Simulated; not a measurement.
# How NaF expands on heating

Villiaumite (NaF, space group Fm3̄m, No. 225), a = 4.594 Å. Computed with r²SCAN phonons in the quasi-harmonic approximation.

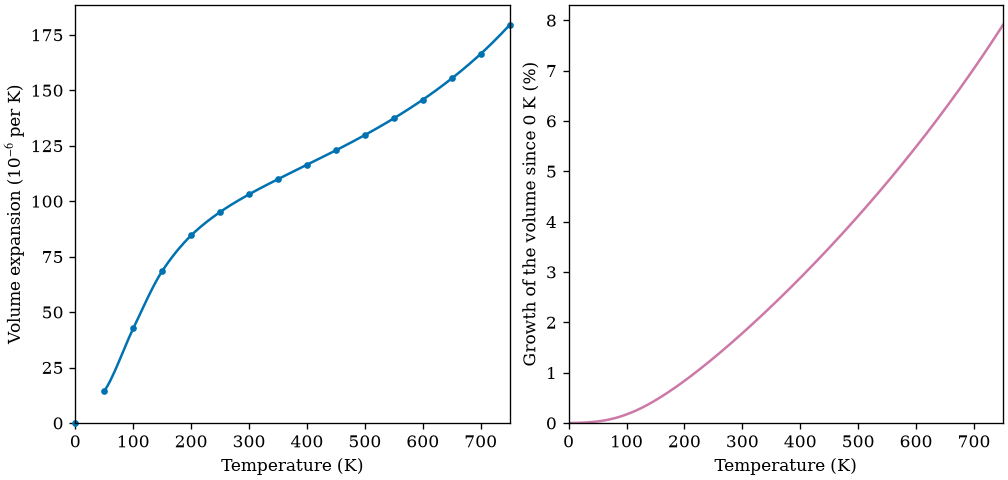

At 300 K the volume grows by 103.1 × 10⁻⁶ per kelvin, which is 34.4 × 10⁻⁶ for a length. From 0 to 750 K the volume grows by 7.91 % in all. These are quasi-harmonic values: phonons at several volumes, no other anharmonic effects.

Wall times in the study that this comes from, which may hold more runs than are used here (unnamed code, r2SCAN, NaF, 2 atoms), all on 4 threads of Arm Neoverse V1, shared host:

| run | k-mesh | cutoff | q-mesh | runs | wall time |
| --- | --- | --- | --- | --- | --- |
| SCF | 6×6×6 | 500 eV | – | 1 | 1.2 s |
| cell relaxation | 8×8×8 | 500 eV | – | 2 | 1.7 to 2.8 s each |
| DFPT phonons and thermal expansion | 8×8×8 | 580 eV | 4×4×4 | 1 | 51 min |
